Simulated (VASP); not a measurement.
# CmAs: a set of VASP runs, part 3 of 3

Several runs on CmAs, each with its own level, job or cell. Left out of this account: 3 further runs (bands with LAK and optics: it ended without a result to show; vcrelax: its energy ran away). The start is a cell from a database of measured crystal structures.

VASP 6.6.1, plane waves and PAW; the level of theory is named at each step.

Still holding for the runs below: The cell holds one magnetic atom, so no antiferromagnetic order fits into it. The k-mesh is coarse for a metal.

So far, pressure (GPa): step 2 (reference run, PBE) 0.485; step 3 (self-consistent run (LDA, through ASE), changed input) -5.54.

## (4) Full relaxation (PBE + rVV10 + U, through ASE) (continued)

Level of this step: PBE with rVV10, DFT+U (Cm f 4 eV), spin-polarised from a ferromagnetic start (one magnetic atom a cell); plane waves and PAW (Cm, As) (VASP).

vasp.out:

```text
[banner, memory and clock lines left out]
running    1 mpi-ranks, on    1 nodes
 distrk:  each k-point on    1 cores,    1 groups
 distr:  one band on    1 cores,    1 groups

 POSCAR found type information on POSCAR CmAs
 POSCAR found :  2 types and       2 ions
|                                                                             |
|               ----> ADVICE to this user running VASP <----                  |
|                                                                             |
|     You have switched on vdW-DFT.                                           |
|     This routine was written and supplied by Jiri Klimes. We recommend      |
|     that you carefully read and cite the following publications:            |
|       J. Klimes, D.R. Bowler, A. Michelides                                 |
|          J. Phys.: Cond Matt. 22 022201 (2010)                              |
|       J. Klimes, D.R. Bowler, A. Michelides                                 |
|          Phys. Rev. B. 83, 195131 (2011)                                    |
|     and references therein.                                                 |
|                                                                             |

 LDA part: xc-table for (Slater+PW92), standard interpolation
 POSCAR, INCAR and KPOINTS ok, starting setup
 FFT: planning ... GRIDC
 FFT: planning ... GRID_SOFT
 FFT: planning ... GRID
 WAVECAR not read
 entering main loop
       N       E                     dE             d eps       ncg     rms          rms(c)
Total rVV10 correction in eV:      0.7122224    27.5036282
DAV:   1     0.148988008609E+03    0.14899E+03   -0.96054E+03  1520   0.127E+03
DAV:   2     0.723612232948E+00   -0.14826E+03   -0.14136E+03  1817   0.256E+02
DAV:   3    -0.202247710723E+02   -0.20948E+02   -0.20387E+02  1689   0.953E+01
DAV:   4    -0.219294064589E+02   -0.17046E+01   -0.16955E+01  2675   0.219E+01
DAV:   5    -0.219486244776E+02   -0.19218E-01   -0.19205E-01  1829   0.216E+00    0.291E+01
Total rVV10 correction in eV:      0.7639771    27.5036280
DAV:   6    -0.261117366702E+02   -0.41631E+01   -0.61113E+01  2011   0.798E+01    0.417E+01
Total rVV10 correction in eV:      0.7569364    27.5036280
DAV:   7    -0.246150675443E+02    0.14967E+01   -0.62600E+00  2107   0.211E+01    0.223E+01
Total rVV10 correction in eV:      0.7669804    27.5036280
DAV:   8    -0.236805328883E+02    0.93453E+00   -0.35033E+00  2337   0.239E+01    0.122E+01
Total rVV10 correction in eV:      0.7693467    27.5036280
DAV:   9    -0.238568580445E+02   -0.17633E+00   -0.88976E-01  2116   0.596E+00    0.675E+00
Total rVV10 correction in eV:      0.7681789    27.5036280
DAV:  10    -0.238392485457E+02    0.17609E-01   -0.93493E-02  2535   0.269E+00    0.530E+00
Total rVV10 correction in eV:      0.7666889    27.5036280
DAV:  11    -0.238385454284E+02    0.70312E-03   -0.13222E-02  2263   0.829E-01    0.359E+00
Total rVV10 correction in eV:      0.7643669    27.5036280
DAV:  12    -0.238465043675E+02   -0.79589E-02   -0.19012E-02  2072   0.138E+00    0.199E+00
Total rVV10 correction in eV:      0.7639154    27.5036280
DAV:  13    -0.238470443755E+02   -0.54001E-03   -0.32600E-03  2204   0.390E-01    0.128E+00
Total rVV10 correction in eV:      0.7632059    27.5036280
DAV:  14    -0.238475773343E+02   -0.53296E-03   -0.39264E-03  2059   0.702E-01    0.283E-01
Total rVV10 correction in eV:      0.7633328    27.5036280
DAV:  15    -0.238476608414E+02   -0.83507E-04   -0.31848E-04  2072   0.133E-01    0.142E-01
Total rVV10 correction in eV:      0.7633899    27.5036280
DAV:  16    -0.238476666576E+02   -0.58163E-05   -0.20273E-05  2255   0.314E-02    0.404E-02
Total rVV10 correction in eV:      0.7633915    27.5036280
DAV:  17    -0.238476654987E+02    0.11589E-05   -0.96500E-06  2133   0.292E-02    0.373E-02
Total rVV10 correction in eV:      0.7634123    27.5036280
DAV:  18    -0.238476641064E+02    0.13924E-05   -0.30370E-06  1675   0.140E-02    0.144E-02
Total rVV10 correction in eV:      0.7634284    27.5036280
DAV:  19    -0.238476638577E+02    0.24869E-06   -0.59486E-07   938   0.620E-03
Total rVV10 correction in eV:      0.7634344    27.5036280
Total rVV10 correction in eV:      0.7634315    27.5036280
   1 F= -.23847664E+02 E0= -.23847443E+02  d E =-.238477E+02  mag=     6.9768
 curvature:   0.00 expect dE= 0.000E+00 dE for cont linesearch  0.000E+00
 trial: gam= 0.00000 g(F)=  0.645E-58 g(S)=  0.133E-01 ort = 0.000E+00 (trialstep = 0.100E+01)
 search vector abs. value=  0.133E-01
 bond charge predicted
       N       E                     dE             d eps       ncg     rms          rms(c)
Total rVV10 correction in eV:      0.7621526    27.5036280
DAV:   1    -0.243745293921E+02   -0.52687E+00   -0.71623E+00  2497   0.212E+01    0.769E+00
Total rVV10 correction in eV:      0.7711002    27.5036280
DAV:   2    -0.238157890765E+02    0.55874E+00   -0.19378E+00  2518   0.122E+01    0.160E+00
Total rVV10 correction in eV:      0.7742451    27.5036280
DAV:   3    -0.238046201807E+02    0.11169E-01   -0.29212E-01  2594   0.273E+00    0.174E+00
Total rVV10 correction in eV:      0.7744756    27.5036280
DAV:   4    -0.238173090037E+02   -0.12689E-01   -0.26419E-02  2439   0.114E+00    0.927E-01
Total rVV10 correction in eV:      0.7747734    27.5036280
DAV:   5    -0.238273822866E+02   -0.10073E-01   -0.90280E-03  2853   0.531E-01    0.853E-01
Total rVV10 correction in eV:      0.7754263    27.5036280
DAV:   6    -0.238454599126E+02   -0.18078E-01   -0.21016E-02  2589   0.105E+00    0.340E-01
Total rVV10 correction in eV:      0.7757133    27.5036280
DAV:   7    -0.238490198436E+02   -0.35599E-02   -0.69255E-03  2877   0.437E-01    0.216E-01
Total rVV10 correction in eV:      0.7757753    27.5036280
DAV:   8    -0.238495776749E+02   -0.55783E-03   -0.78823E-04  2608   0.192E-01    0.968E-02
Total rVV10 correction in eV:      0.7757767    27.5036280
DAV:   9    -0.238496320768E+02   -0.54402E-04   -0.99549E-05  2247   0.614E-02    0.410E-02
Total rVV10 correction in eV:      0.7757678    27.5036280
DAV:  10    -0.238496400132E+02   -0.79364E-05   -0.16137E-05  2546   0.175E-02    0.143E-02
Total rVV10 correction in eV:      0.7757714    27.5036280
DAV:  11    -0.238496410994E+02   -0.10861E-05   -0.35437E-06  2090   0.104E-02    0.379E-03
Total rVV10 correction in eV:      0.7757717    27.5036280
DAV:  12    -0.238496409711E+02    0.12827E-06   -0.43218E-07  1069   0.474E-03
Total rVV10 correction in eV:      0.7757714    27.5036280
Total rVV10 correction in eV:      0.7757716    27.5036280
   2 F= -.23849641E+02 E0= -.23849448E+02  d E =-.197711E-02  mag=     6.9868
 trial-energy change:   -0.001977  1 .order   -0.001990   -0.013333    0.009354
 step:   0.5877(harm=  0.5877)  dis= 0.00000  next Energy=   -23.851582 (dE=-0.392E-02)
 bond charge predicted
       N       E                     dE             d eps       ncg     rms          rms(c)
Total rVV10 correction in eV:      0.7763111    27.5036280
DAV:   1    -0.239328028837E+02   -0.83162E-01   -0.11584E+00  2499   0.836E+00    0.371E+00
Total rVV10 correction in eV:      0.7723766    27.5036279
DAV:   2    -0.238497467340E+02    0.83056E-01   -0.23720E-01  2459   0.513E+00    0.999E-01
Total rVV10 correction in eV:      0.7712955    27.5036279
DAV:   3    -0.238455422878E+02    0.42044E-02   -0.56938E-02  2447   0.125E+00    0.527E-01
Total rVV10 correction in eV:      0.7711436    27.5036279
DAV:   4    -0.238476697053E+02   -0.21274E-02   -0.84705E-03  2726   0.614E-01    0.378E-01
Total rVV10 correction in eV:      0.7710448    27.5036279
DAV:   5    -0.238488260213E+02   -0.11563E-02   -0.10751E-03  2662   0.158E-01    0.285E-01
Total rVV10 correction in eV:      0.7709243    27.5036279
DAV:   6    -0.238502009580E+02   -0.13749E-02   -0.95945E-04  2764   0.162E-01    0.216E-01
Total rVV10 correction in eV:      0.7707524    27.5036279
DAV:   7    -0.238514621623E+02   -0.12612E-02   -0.20421E-03  2755   0.277E-01    0.123E-01
Total rVV10 correction in eV:      0.7707065    27.5036279
DAV:   8    -0.238515812956E+02   -0.11913E-03   -0.34836E-04  2873   0.120E-01    0.557E-02
Total rVV10 correction in eV:      0.7707245    27.5036279
DAV:   9    -0.238515761666E+02    0.51290E-05   -0.16073E-05  1908   0.279E-02    0.265E-02
Total rVV10 correction in eV:      0.7707314    27.5036279
DAV:  10    -0.238515772920E+02   -0.11254E-05   -0.14213E-06  1488   0.730E-03    0.852E-03
Total rVV10 correction in eV:      0.7707327    27.5036279
DAV:  11    -0.238515759435E+02    0.13484E-05   -0.34010E-07   898   0.556E-03    0.301E-03
Total rVV10 correction in eV:      0.7707340    27.5036279
DAV:  12    -0.238515760091E+02   -0.65600E-07   -0.25934E-07   890   0.294E-03
Total rVV10 correction in eV:      0.7707350    27.5036279
Total rVV10 correction in eV:      0.7707346    27.5036279
   3 F= -.23851576E+02 E0= -.23851436E+02  d E =-.391215E-02  mag=     6.9829
 curvature:  -0.29 expect dE=-0.277E-07 dE for cont linesearch -0.277E-07
 trial: gam= 0.00000 g(F)=  0.602E-59 g(S)=  0.942E-07 ort =-0.354E-04 (trialstep = 0.918E+00)
 search vector abs. value=  0.943E-07
 reached required accuracy - stopping structural energy minimisation
```

Parts of OUTCAR (step 4):

```text
  LATTYP: Found a face centered cubic cell.
 ALAT       =     5.9010000060

The static configuration has the point symmetry O_h .

 Found     20 irreducible k-points:

   NELECT =      23.0000    total number of electrons

atom =   1  type =  1  l = 3

 onsite density matrix

spin component  1

  0.9887  0.0000  0.0000 -0.0007 -0.0000  0.0000  0.0000
  0.0000  0.9882  0.0000 -0.0000  0.0003  0.0000 -0.0000
  0.0000  0.0000  0.9888  0.0000  0.0000  0.0003  0.0000
 -0.0007 -0.0000  0.0000  0.9888  0.0000  0.0000  0.0000
 -0.0000  0.0003  0.0000  0.0000  0.9888  0.0000  0.0000
  0.0000  0.0000  0.0003  0.0000  0.0000  0.9882  0.0000
  0.0000 -0.0000  0.0000  0.0000  0.0000  0.0000  0.9890

spin component  2

  0.0101 -0.0000  0.0000  0.0084  0.0000  0.0000 -0.0000
 -0.0000  0.0157  0.0000  0.0000 -0.0043  0.0000  0.0000
  0.0000  0.0000  0.0080 -0.0000  0.0000 -0.0043 -0.0000
  0.0084  0.0000 -0.0000  0.0082  0.0000  0.0000  0.0000
  0.0000 -0.0043  0.0000  0.0000  0.0080  0.0000  0.0000
  0.0000  0.0000 -0.0043  0.0000  0.0000  0.0157  0.0000
 -0.0000  0.0000 -0.0000  0.0000  0.0000  0.0000  0.0061

 occupancies and eigenvectors

  o =  0.0007  v =  0.0000  0.0000  0.0000  0.0000  0.0000  0.0000  0.0000  0.6667  0.0000 -0.0000 -0.7454  0.0000 -0.0000  0.0000      0.0000  0.0000  0.0000  0.0000  0.0000  0.0000  0.0000  0.0000  0.0000  0.0000  0.0000  0.0000  0.0000  0.0000
  o =  0.0061  v =  0.0000  0.0000  0.0000  0.0000  0.0000  0.0000  0.0000 -0.0000  0.0108 -0.9125  0.0000  0.0242 -0.4081 -0.0128      0.0000  0.0000  0.0000  0.0000  0.0000  0.0000  0.0000  0.0000  0.0000  0.0000  0.0000  0.0000  0.0000  0.0000
  o =  0.0061  v =  0.0000  0.0000  0.0000  0.0000  0.0000  0.0000  0.0000  0.0000 -0.2746 -0.0249  0.0000 -0.6140 -0.0111  0.7395      0.0000  0.0000  0.0000  0.0000  0.0000  0.0000  0.0000  0.0000  0.0000  0.0000  0.0000  0.0000  0.0000  0.0000
  o =  0.0061  v =  0.0000  0.0000  0.0000  0.0000  0.0000  0.0000  0.0000 -0.0000  0.3019  0.0101  0.0000  0.6751  0.0045  0.6730      0.0000  0.0000  0.0000  0.0000  0.0000  0.0000  0.0000  0.0000  0.0000  0.0000  0.0000  0.0000  0.0000  0.0000
  o =  0.0176  v =  0.0000  0.0000  0.0000  0.0000  0.0000  0.0000  0.0000  0.0041 -0.9128 -0.0054  0.0037  0.4082  0.0120  0.0000      0.0000  0.0000  0.0000  0.0000  0.0000  0.0000  0.0000  0.0000  0.0000  0.0000  0.0000  0.0000  0.0000  0.0000
  o =  0.0176  v =  0.0000  0.0000  0.0000  0.0000  0.0000  0.0000  0.0000 -0.0687  0.0115 -0.4065 -0.0615 -0.0051  0.9089  0.0000      0.0000  0.0000  0.0000  0.0000  0.0000  0.0000  0.0000  0.0000  0.0000  0.0000  0.0000  0.0000  0.0000  0.0000
  o =  0.0176  v =  0.0000  0.0000  0.0000  0.0000  0.0000  0.0000  0.0000  0.7422  0.0061 -0.0376  0.6638 -0.0027  0.0841 -0.0000      0.0000  0.0000  0.0000  0.0000  0.0000  0.0000  0.0000  0.0000  0.0000  0.0000  0.0000  0.0000  0.0000  0.0000
  o =  0.9881  v =  0.0528 -0.1216  0.4036  0.0472  0.0544 -0.9024  0.0000  0.0000  0.0000  0.0000  0.0000  0.0000  0.0000  0.0000      0.0000  0.0000  0.0000  0.0000  0.0000  0.0000  0.0000  0.0000  0.0000  0.0000  0.0000  0.0000  0.0000  0.0000
  o =  0.9881  v = -0.4927 -0.6832 -0.0218 -0.4407  0.3055  0.0488 -0.0000  0.0000  0.0000  0.0000  0.0000  0.0000  0.0000  0.0000      0.0000  0.0000  0.0000  0.0000  0.0000  0.0000  0.0000  0.0000  0.0000  0.0000  0.0000  0.0000  0.0000  0.0000
  o =  0.9881  v =  0.5568 -0.5931 -0.0576  0.4980  0.2652  0.1288 -0.0000  0.0000  0.0000  0.0000  0.0000  0.0000  0.0000  0.0000      0.0000  0.0000  0.0000  0.0000  0.0000  0.0000  0.0000  0.0000  0.0000  0.0000  0.0000  0.0000  0.0000  0.0000
  o =  0.9890  v =  0.0000 -0.3478  0.4765  0.0000 -0.7777  0.2131 -0.0412  0.0000  0.0000  0.0000  0.0000  0.0000  0.0000  0.0000      0.0000  0.0000  0.0000  0.0000  0.0000  0.0000  0.0000  0.0000  0.0000  0.0000  0.0000  0.0000  0.0000  0.0000
  o =  0.9890  v = -0.0000 -0.2138 -0.7754 -0.0000 -0.4780 -0.3468  0.0656  0.0000  0.0000  0.0000  0.0000  0.0000  0.0000  0.0000      0.0000  0.0000  0.0000  0.0000  0.0000  0.0000  0.0000  0.0000  0.0000  0.0000  0.0000  0.0000  0.0000  0.0000
  o =  0.9890  v =  0.0000 -0.0003  0.0707  0.0000 -0.0006  0.0316  0.9970  0.0000  0.0000  0.0000  0.0000  0.0000  0.0000  0.0000      0.0000  0.0000  0.0000  0.0000  0.0000  0.0000  0.0000  0.0000  0.0000  0.0000  0.0000  0.0000  0.0000  0.0000
  o =  0.9895  v =  0.6667  0.0000  0.0000 -0.7454 -0.0000 -0.0000  0.0000  0.0000  0.0000  0.0000  0.0000  0.0000  0.0000  0.0000      0.0000  0.0000  0.0000  0.0000  0.0000  0.0000  0.0000  0.0000  0.0000  0.0000  0.0000  0.0000  0.0000  0.0000

 E-fermi :   7.1431

 spin component 1
 k-point     1 :       0.0000    0.0000    0.0000
  band No.  band energies     occupation
    ...
      8       2.3780      1.00000
      9       2.5339      1.00000
     10       2.7080      1.00000
     11       2.7080      1.00000
     12       2.7080      1.00000
     13       8.1549      0.00000
     14       8.1549      0.00000
     15       8.1549      0.00000
     16       8.2799      0.00000
     17       8.2799      0.00000
    ...

 k-point     2 :       0.1429    0.0000    0.0000
  band No.  band energies     occupation
    ...
     11       2.6805      1.00000
     12       2.7092      1.00000
     13       6.2364      1.00000
     14       6.8966      1.00000
     15       6.8966      1.00000
     16       8.7331      0.00000
     17       8.7331      0.00000
     18       8.7343      0.00000
     19      10.8117      0.00000

 k-point     3 :       0.2857    0.0000   -0.0000
  band No.  band energies     occupation
    ...
     11       2.6271      1.00000
     12       2.7119      1.00000
     13       4.3323      1.00000
     14       5.7221      1.00000
     15       5.7221      1.00000
     16       9.2252      0.00000
     17       9.6714      0.00000
     18       9.6714      0.00000
     19      13.0727      0.00000

 k-point     4 :       0.4286    0.0000   -0.0000
  band No.  band energies     occupation
    ...
     11       2.6385      1.00000
     12       2.7141      1.00000
     13       3.0200      1.00000
     14       5.0604      1.00000
     15       5.0604      1.00000
     16      10.3223      0.00000
     17      10.7906      0.00000
     18      10.7906      0.00000
     19      12.0973      0.00000

  Total       -0.0011407     -0.0011407     -0.0011407     -0.0000000      0.0000000      0.0000000
  in kB       -0.0349361     -0.0349361     -0.0349361     -0.0000000      0.0000000      0.0000000
  external PRESSURE =      -0.0349361 kB  Pullay stress =       0.0000000 kB

  energy-cutoff  :      400.00
  volume of cell :       52.31
      direct lattice vectors                 reciprocal lattice vectors
     4.198027733 -0.000000000  0.000000000     0.238207097 -0.137528932 -0.097247640
     2.099013866  3.635598662 -0.000000000     0.000000000  0.275057863 -0.097247640
     2.099013866  1.211866221  3.427675290    -0.000000000  0.000000000  0.291742921

 POSITION                                       TOTAL-FORCE (eV/Angst)
 -----------------------------------------------------------------------------------
      4.19803      2.42373      1.71384        -0.000000     -0.000000      0.000000
      0.00000      0.00000      0.00000         0.000000      0.000000      0.000000
 -----------------------------------------------------------------------------------
    total drift:                                0.000000      0.000000      0.000000

  FREE ENERGIE OF THE ION-ELECTRON SYSTEM (eV)
  ---------------------------------------------------
  free  energy   TOTEN  =       -23.8515760091 eV

  energy  without entropy=      -23.8512951220  energy(sigma->0) =      -23.85143557

 reached required accuracy - stopping structural energy minimisation

 total charge
# of ion       s       p       d       f       tot
--------------------------------------------------
    1        2.154   6.265   0.729   6.976  16.123
    2        1.207   1.636   0.016   0.000   2.859
--------------------------------------------------
tot          3.360   7.901   0.745   6.976  18.982

 magnetization (x)
# of ion       s       p       d       f       tot
--------------------------------------------------
    1        0.019  -0.108   0.141   6.835   6.887
    2       -0.012  -0.111   0.006   0.000  -0.117
--------------------------------------------------
tot          0.008  -0.219   0.147   6.835   6.771

[... 5 parts as in an earlier step ...]

[... 10 further parts left out ...]
```

CONTCAR:

```
Cm As
   1.00000000000000
     4.1980277326939133   -0.0000000000000000    0.0000000000000000
     2.0990138663469571    3.6355986623045178   -0.0000000000000000
     2.0990138663469571    1.2118662207681727    3.4276752903843533
  Cm              As
     1     1
Direct
     0.5000000000000000    0.5000000000000000    0.5000000000000000
     0.0000000000000000    0.0000000000000000    0.0000000000000000
```

The run keeps the 48 symmetry operations of its start, so it cannot find a distortion of lower symmetry.

The steps of the relaxation:

```tsv
step	energy less that of the first step (eV)	largest force (eV/Å)	pressure (GPa)	volume (Å³)
1	0.0000	0.0000	1.34	51.37
2	-0.0020	0.0000	-0.91	52.98
3	-0.0039	0.0000	0.00	52.31
```

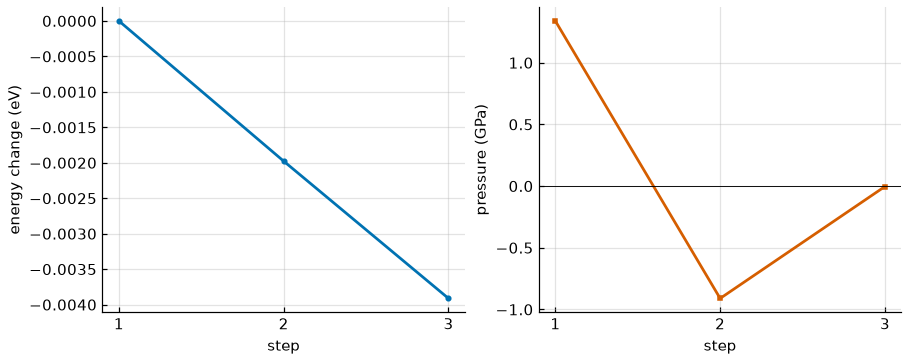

Energy and pressure along the relaxation.

```tsv
conventional cell, symmetrised	before	after	change
a (Å)	5.901	5.937	+0.6 %
b (Å)	5.901	5.937	+0.6 %
c (Å)	5.901	5.937	+0.6 %
volume (Å³/atom)	25.69	26.16	+1.8 %
```

Final coordinates:

```xyz
2
Lattice="4.1980 0.0000 0.0000 2.0990 3.6356 0.0000 2.0990 1.2119 3.4277" Properties=species:S:1:pos:R:3 pbc="T T T"
Cm    4.1980    2.4237    1.7138
As    0.0000    0.0000    0.0000
```

Numbers from this step:

```yaml
free_energy_toten: -23.85 eV
energy_at_zero_smearing: -23.85 eV
fermi_energy: 7.143 eV
pressure: -0.003494 GPa
moment_of_the_cell_from_the_last_line_of_the_log: 6.983 μB
scf_cycles_over_all_ionic_steps: 43
```

Spin moment in the PAW sphere by atom:

```tsv
atom	spin moment in the PAW sphere (μB)
Cm1	6.89
As2	-0.12
```

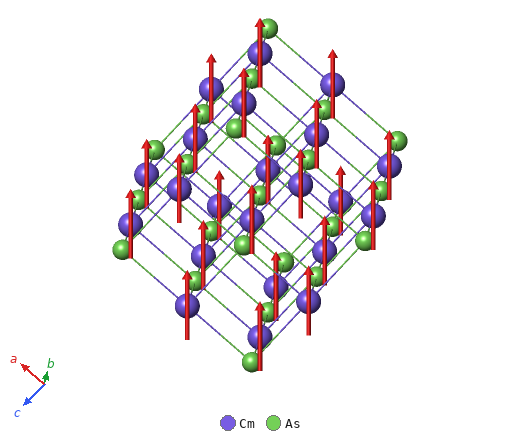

Spin moment in the PAW sphere as arrows, the longest 6.89 μB. Up and down stand for the sign. Arrows give size and sign along the axis of quantisation, drawn up and down the page. 1×2×1 conventional cells are drawn. Some periodic images of atoms are drawn too.

It ends with forces that vanish by symmetry and a pressure of 0.00 GPa.

## (5) Outcome

```yaml
pressure_pbe_8x8x8_mesh_ferromagnetic_start: 0.485 GPa
moment_of_the_cell_pbe_8x8x8_mesh_ferromagnetic_start: 6.97 μB
largest_site_moment_pbe_8x8x8_mesh_ferromagnetic_start: 6.74 μB on Cm1
relaxed_volume_pbe_rvv10_u_7x7x7_mesh_ferromagnetic_start: 26.16 Å³/atom
relaxed_conventional_cell_a_b_c_pbe_rvv10_u_7x7x7_mesh_ferromagnetic_start: 5.937, 5.937, 5.937 Å
space_group_after_relaxing_within_0p02_a_held_by_the_run_pbe_rvv10_u_7x7x7_mesh_ferromagnetic_start: Fm-3m (No. 225)
```

Total energies from different functionals or data sets have different zeros and can't be compared. Reference run: Of the spin moment in the PAW sphere by atom, the largest in size is 6.74 μB, on Cm1. Self-consistent run (LDA, through ASE), changed input: Of the spin moment in the PAW sphere by atom, the largest in size is 6.63 μB, on Cm1. Full relaxation (PBE + rVV10 + U, through ASE): The cell grew by 1.8 % in volume. Full relaxation (PBE + rVV10 + U, through ASE): Of the spin moment in the PAW sphere by atom, the largest in size is 6.89 μB, on Cm1. Spin-orbit coupling is left out, and with elements this heavy it would split and shift bands near the Fermi level. The k-sampling is coarse for a metal, so the Fermi level, moments, pressures and the shape of the cell carry errors. Only the typed magnetic starts were tried, so the magnetic ground state may differ and with it the other results. No search among competing phases was made, and a listed structure need not be the one stable at ambient conditions. All values are for a static lattice at zero temperature.

Wall times of the underlying runs (VASP, CmAs, 2 atoms), all on 1 MPI rank of AMD EPYC 7R43 (Zen 3), shared host:

| run | level | k-mesh | cutoff | wall time |
| --- | --- | --- | --- | --- |
| SCF | PBE, spin-polarised | 8×8×8 | 400 eV | 85 s |
| whole script (driven by ASE) | LDA, spin-polarised | 7×7×7 | 350 eV | 87 s |
| whole script (driven by ASE) | PBE+U+rVV10, spin-polarised | 7×7×7 | 400 eV | 3.9 min |

[Lines on the potential files, build, host, timing and source positions are cut from VASP's logs without a mark.]

[Logs are printed without paths, hosts, clocks, repeated set-up lines and the standing remarks that a program may print on its own settings, such as how far it seeks lower states.]

[Hosts, paths, dates, database ids (printed as entryN), source tags and the programs' standing remarks are cut or masked in the printed files.]

[A measured line is paired with the nearest computed mode of its activity, which favours agreement.]

[In band tables of VASP the shares of atoms and orbitals are scaled to a sum of 1 inside the atoms' spheres.]
